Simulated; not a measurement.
**C3H12BOP: a spread of methods and bases**

Aim: run C3H12BOP under a spread of inputs, and see what each costs and gives.

Computed with an electronic-structure code, Gaussian basis. Level: the settings change from run to run.

1 further run of the same task is left out (it didn't finish). Runs told in other sessions of the task aren't counted.

## (1) The geometry

An earlier PBE0-D4 in a triple-zeta def2 set relaxation fixed the geometry.

18 atoms, charge 0, spin multiplicity 1.

Atoms are counted from 1 here; the program's logs count them from 0.

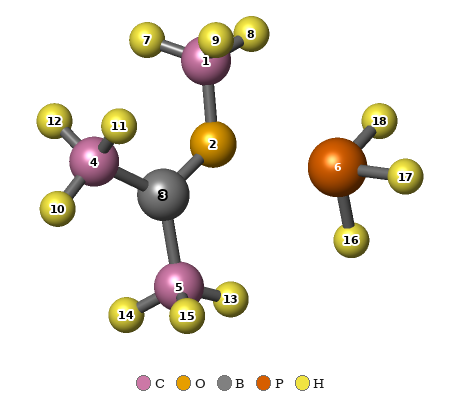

The geometry (carbon pink, oxygen amber, boron grey, phosphorus orange, hydrogen yellow); atoms are numbered from 1 in the order of the file.

## (2) PBE0/6-31G*

Set apart from the defaults: density fitting with def2-universal-jkfit, D4 dispersion, the search for lower states set to light.

The input, in.yaml:

```yaml
crystal:
  periodic: [false, false, false]
  atoms:
    - {symbol: C, position_ang: [0.221439, -1.865042, -0.870824]}
    - {symbol: O, position_ang: [-0.404392, -0.601909, -0.906883]}
    - {symbol: B, position_ang: [0.286225, 0.553040, -0.687569]}
    - {symbol: C, position_ang: [1.833533, 0.533660, -0.397431]}
    - {symbol: C, position_ang: [-0.547560, 1.880927, -0.748320]}
    - {symbol: P, position_ang: [-1.189993, -0.471963, 2.318181]}
    - {symbol: H, position_ang: [1.025198, -1.935825, -1.609227]}
    - {symbol: H, position_ang: [-0.533098, -2.618159, -1.100546]}
    - {symbol: H, position_ang: [0.637298, -2.072092, 0.120040]}
    - {symbol: H, position_ang: [2.256185, 1.533511, -0.288836]}
    - {symbol: H, position_ang: [2.039505, -0.017282, 0.527721]}
    - {symbol: H, position_ang: [2.389678, 0.016274, -1.187194]}
    - {symbol: H, position_ang: [-1.613137, 1.716057, -0.917245]}
    - {symbol: H, position_ang: [-0.167142, 2.527270, -1.547882]}
    - {symbol: H, position_ang: [-0.421645, 2.455352, 0.176022]}
    - {symbol: H, position_ang: [-2.097854, 0.489238, 1.806821]}
    - {symbol: H, position_ang: [-1.836606, -0.544187, 3.580806]}
    - {symbol: H, position_ang: [-1.915332, -1.567471, 1.784269]}
basis:
  gaussian: {orbitals: "6-31G*", fitting: {mean_field: def2-universal-jkfit}}
hamiltonian: {xc: {name: PBE0}, dispersion: d4}
scf: {lower_state_search: light}
output: {forces: true}
```

On the command line:

```sh
$ dft run in.yaml --threads 4 --pin off --events-out ev --progress --plain --max-ram 11315MiB
```

The log of the run, shortened:

```text
Functional definition: PBE0
  name "PBE0"
  cite "Adamo & Barone, J. Chem. Phys. 110, 6158 (1999) doi:10.1063/1.478522"
  cite "Perdew, Burke & Ernzerhof, Phys. Rev. Lett. 77, 3865 (1996) doi:10.1103/PhysRevLett.77.3865"
  parent pbe
[...]
721 factors; integrals over basis functions are off by at most 8.5e-2 eV
[...]
mean field -15308.53532805 eV, -562.5782968081 hartree, gradient 5.4e-5 eV, S^2 0.000000; 0 other end points of the search recorded, 0 dependent functions left out
[...]
reference -15308.53535225 eV, -562.5782976972 hartree; 29, 29 occupied and 89, 89 virtual orbitals, 721 factors
Total energy: -15308.84903598 eV, -562.5898253618 hartree
Atom 0 at     0.221439    -1.865042    -0.870824 Å, force     0.018897     0.076093     0.021136 eV/Å
Atom 1 at    -0.404392    -0.601909    -0.906883 Å, force    -0.142574    -0.051051    -0.004791 eV/Å
Atom 2 at     0.286225     0.553040    -0.687569 Å, force     0.020692    -0.060228    -0.001447 eV/Å
Atom 3 at     1.833533     0.533660    -0.397431 Å, force     0.029101    -0.019496     0.007070 eV/Å
Atom 4 at    -0.547560     1.880927    -0.748320 Å, force    -0.012788     0.035628    -0.007142 eV/Å
Atom 5 at    -1.189993    -0.471963     2.318181 Å, force     0.037937     0.004588    -0.033541 eV/Å
Atom 6 at     1.025198    -1.935825    -1.609227 Å, force     0.068305    -0.008874    -0.062389 eV/Å
Atom 7 at    -0.533098    -2.618159    -1.100546 Å, force    -0.074078    -0.065585    -0.023865 eV/Å
Atom 8 at     0.637298    -2.072092     0.120040 Å, force     0.031556    -0.020685     0.071416 eV/Å
Atom 9 at     2.256185     1.533511    -0.288836 Å, force     0.055834     0.093240     0.011028 eV/Å
Atom 10 at     2.039505    -0.017282     0.527721 Å, force     0.022205    -0.035738     0.081282 eV/Å
Atom 11 at     2.389678     0.016274    -1.187194 Å, force     0.063911    -0.037103    -0.071473 eV/Å
Atom 12 at    -1.613137     1.716057    -0.917245 Å, force    -0.100919    -0.006917    -0.016729 eV/Å
Atom 13 at    -0.167142     2.527270    -1.547882 Å, force     0.018771     0.055826    -0.068399 eV/Å
Atom 14 at    -0.421645     2.455352     0.176022 Å, force    -0.000579     0.046670     0.080592 eV/Å
Atom 15 at    -2.097854     0.489238     1.806821 Å, force    -0.012860     0.035677    -0.016263 eV/Å
Atom 16 at    -1.836606    -0.544187     3.580806 Å, force    -0.012525    -0.003101     0.051936 eV/Å
Atom 17 at    -1.915332    -1.567471     1.784269 Å, force    -0.010886    -0.038944    -0.018422 eV/Å
Dipole moment:     0.022411    -0.209310     0.037373 e Å
```

Run time: 1.2 s. Hardware: 4 threads of Arm Neoverse V2, shared host.

Largest force 0.152 eV/Å, dipole 1.03 D.

## (3) PBE0/x2c-TZVPPall

Set apart from the defaults: the search for lower states set to full.

in.yaml: that of step 2 with these lines changed.

```diff
@@ -22,5 +22,5 @@
 basis:
-  gaussian: {orbitals: "6-31G*", fitting: {mean_field: def2-universal-jkfit}}
-hamiltonian: {xc: {name: PBE0}, dispersion: d4}
-scf: {lower_state_search: light}
+  gaussian: {orbitals: x2c-TZVPPall}
+hamiltonian: {xc: {name: PBE0}}
+scf: {lower_state_search: full}
 output: {forces: true}
```

Launched as before.

The log of the run, shortened:

```text
Functional definition: PBE0
  name "PBE0"
  cite "Adamo & Barone, J. Chem. Phys. 110, 6158 (1999) doi:10.1063/1.478522"
  cite "Perdew, Burke & Ernzerhof, Phys. Rev. Lett. 77, 3865 (1996) doi:10.1103/PhysRevLett.77.3865"
  parent pbe
[...]
1871 factors; their error is unknown
[...]
mean field -15337.14114977 eV, -563.6295413663 hartree, gradient 4.2e-5 eV, S^2 0.000000; 0 other end points of the search recorded, 0 dependent functions left out
[...]
reference -15337.14119108 eV, -563.6295428847 hartree; 29, 29 occupied and 336, 336 virtual orbitals, 1871 factors
Total energy: -15337.14119108 eV, -563.6295428847 hartree
Relativity: scalar
Atom 0 at     0.221439    -1.865042    -0.870824 Å, force     0.019323    -0.040984    -0.007896 eV/Å
Atom 1 at    -0.404392    -0.601909    -0.906883 Å, force    -0.003457     0.000826    -0.011609 eV/Å
[...]
Atom 8 at     0.637298    -2.072092     0.120040 Å, force    -0.010389     0.002492    -0.028303 eV/Å
Atom 9 at     2.256185     1.533511    -0.288836 Å, force    -0.004108    -0.023022    -0.002324 eV/Å
Atom 10 at     2.039505    -0.017282     0.527721 Å, force     0.001851     0.013051    -0.022331 eV/Å
Atom 11 at     2.389678     0.016274    -1.187194 Å, force    -0.009302     0.011137     0.018078 eV/Å
Atom 12 at    -1.613137     1.716057    -0.917245 Å, force     0.024705     0.009812     0.001787 eV/Å
Atom 13 at    -0.167142     2.527270    -1.547882 Å, force    -0.010772    -0.011453     0.018318 eV/Å
Atom 14 at    -0.421645     2.455352     0.176022 Å, force    -0.004648    -0.007897    -0.024762 eV/Å
Atom 15 at    -2.097854     0.489238     1.806821 Å, force    -0.002181    -0.010766     0.012581 eV/Å
Atom 16 at    -1.836606    -0.544187     3.580806 Å, force    -0.001493     0.000646    -0.009653 eV/Å
Atom 17 at    -1.915332    -1.567471     1.784269 Å, force    -0.003076     0.009201     0.010403 eV/Å
Dipole moment:     0.079031    -0.180754     0.031518 e Å
```

Wall time 9 s (4 threads of Arm Neoverse V2, shared host); peak memory 1.5 GiB.

Largest force 0.048 eV/Å, dipole 0.96 D.

## (4) wPBEh/def2-mTZVPP

in.yaml: that of step 3 with these lines changed.

```diff
@@ -22,5 +22,4 @@
 basis:
-  gaussian: {orbitals: x2c-TZVPPall}
-hamiltonian: {xc: {name: PBE0}}
-scf: {lower_state_search: full}
+  gaussian: {orbitals: def2-mTZVPP}
+hamiltonian: {xc: {name: wPBEh}}
 output: {forces: true}
```

The command is unchanged.

The log of the run, shortened:

```text
Functional definition: wPBEh
  name "wPBEh"
  cite "Heyd, Scuseria & Ernzerhof, J. Chem. Phys. 118, 8207 (2003) doi:10.1063/1.1564060"
  cite "Krukau, Vydrov, Izmaylov & Scuseria, J. Chem. Phys. 125, 224106 (2006) doi:10.1063/1.2404663"
  cite "Heyd & Scuseria, J. Chem. Phys. 120, 7274 (2004) doi:10.1063/1.1668634"
  cite "Ernzerhof & Perdew, J. Chem. Phys. 109, 3313 (1998) doi:10.1063/1.476928"
  cite "Perdew, Burke & Ernzerhof, Phys. Rev. Lett. 77, 3865 (1996) doi:10.1103/PhysRevLett.77.3865"
  parent pbe
[...]
1752 factors; integrals over basis functions are off by at most 1.3e-3 eV
140 factors; integrals over basis functions are off by at most 3.3e-7 eV
[...]
mean field -15312.45713433 eV, -562.7224205303 hartree, gradient 1.6e-5 eV, S^2 0.000000; 0 other end points of the search recorded, 0 dependent functions left out
[...]
Atom 8 at     0.637298    -2.072092     0.120040 Å, force    -0.000235    -0.002084     0.011777 eV/Å
Atom 9 at     2.256185     1.533511    -0.288836 Å, force     0.013650     0.017199     0.002392 eV/Å
Atom 10 at     2.039505    -0.017282     0.527721 Å, force     0.014185    -0.003088     0.019562 eV/Å
Atom 11 at     2.389678     0.016274    -1.187194 Å, force     0.022280    -0.004088    -0.014473 eV/Å
Atom 12 at    -1.613137     1.716057    -0.917245 Å, force    -0.021949     0.003316    -0.005228 eV/Å
Atom 13 at    -0.167142     2.527270    -1.547882 Å, force    -0.003433     0.015668    -0.013933 eV/Å
Atom 14 at    -0.421645     2.455352     0.176022 Å, force    -0.006031     0.015035     0.011596 eV/Å
Atom 15 at    -2.097854     0.489238     1.806821 Å, force    -0.021739     0.028179    -0.011478 eV/Å
Atom 16 at    -1.836606    -0.544187     3.580806 Å, force    -0.013405    -0.000432     0.038144 eV/Å
Atom 17 at    -1.915332    -1.567471     1.784269 Å, force    -0.015146    -0.030363    -0.013496 eV/Å
Dipole moment:     0.066981    -0.193017     0.036191 e Å
```

Wall time 3.5 s (4 threads of Arm Neoverse V2, shared host).

Largest force 0.149 eV/Å, dipole 1.00 D.

## (5) r2SCANh/6-31G*

This run has atoms shaken by 0.03 Å, D4 dispersion.

The input, in.yaml:

```yaml
crystal:
  periodic: [false, false, false]
  atoms:
    - {symbol: C, position_ang: [0.146020, -1.852318, -0.886750]}
    - {symbol: O, position_ang: [-0.377855, -0.584768, -0.871279]}
    - {symbol: B, position_ang: [0.296305, 0.558661, -0.698553]}
    - {symbol: C, position_ang: [1.812477, 0.546112, -0.426265]}
    - {symbol: C, position_ang: [-0.580445, 1.847044, -0.733028]}
    - {symbol: P, position_ang: [-1.184549, -0.479691, 2.276418]}
    - {symbol: H, position_ang: [1.010237, -1.951030, -1.648419]}
    - {symbol: H, position_ang: [-0.552154, -2.601544, -1.139740]}
    - {symbol: H, position_ang: [0.582763, -2.069601, 0.092163]}
    - {symbol: H, position_ang: [2.231826, 1.488788, -0.255795]}
    - {symbol: H, position_ang: [2.043202, -0.041481, 0.544850]}
    - {symbol: H, position_ang: [2.423680, 0.025748, -1.159367]}
    - {symbol: H, position_ang: [-1.625158, 1.701835, -0.890187]}
    - {symbol: H, position_ang: [-0.185947, 2.544354, -1.568464]}
    - {symbol: H, position_ang: [-0.417852, 2.509307, 0.172665]}
    - {symbol: H, position_ang: [-2.111803, 0.461554, 1.792557]}
    - {symbol: H, position_ang: [-1.863042, -0.551002, 3.637649]}
    - {symbol: H, position_ang: [-1.966602, -1.545638, 1.776696]}
basis:
  gaussian: {orbitals: "6-31G*"}
hamiltonian: {xc: {name: r2SCANh}, dispersion: d4}
```

The command is unchanged.

The log of the run, shortened:

```text
Functional definition: r2SCANh
  name "r2SCANh"
  cite "Bursch, Neugebauer, Ehlert & Grimme, J. Chem. Phys. 156, 134105 (2022) doi:10.1063/5.0086040"
  cite "Furness, Kaplan, Ning, Perdew & Sun, J. Phys. Chem. Lett. 11, 8208 (2020) doi:10.1021/acs.jpclett.0c02405"
  cite "Furness, Kaplan, Ning, Perdew & Sun, J. Phys. Chem. Lett. 11, 9248 (2020) doi:10.1021/acs.jpclett.0c03077"
  parent r2scan
[...]
1243 factors; integrals over basis functions are off by at most 1.1e-3 eV
[...]
mean field -15314.09734044 eV, -562.7826969931 hartree, gradient 2.7e-5 eV, S^2 0.000000; 0 other end points of the search recorded, 0 dependent functions left out
reference -15314.09734933 eV, -562.7826973198 hartree; 29, 29 occupied and 89, 89 virtual orbitals, 1243 factors
Total energy: -15314.20742645 eV, -562.7867425795 hartree
```

Run time: 2.5 s. Hardware: 4 threads of Arm Neoverse V2, shared host.

(Part 1 of 2 ends here.)
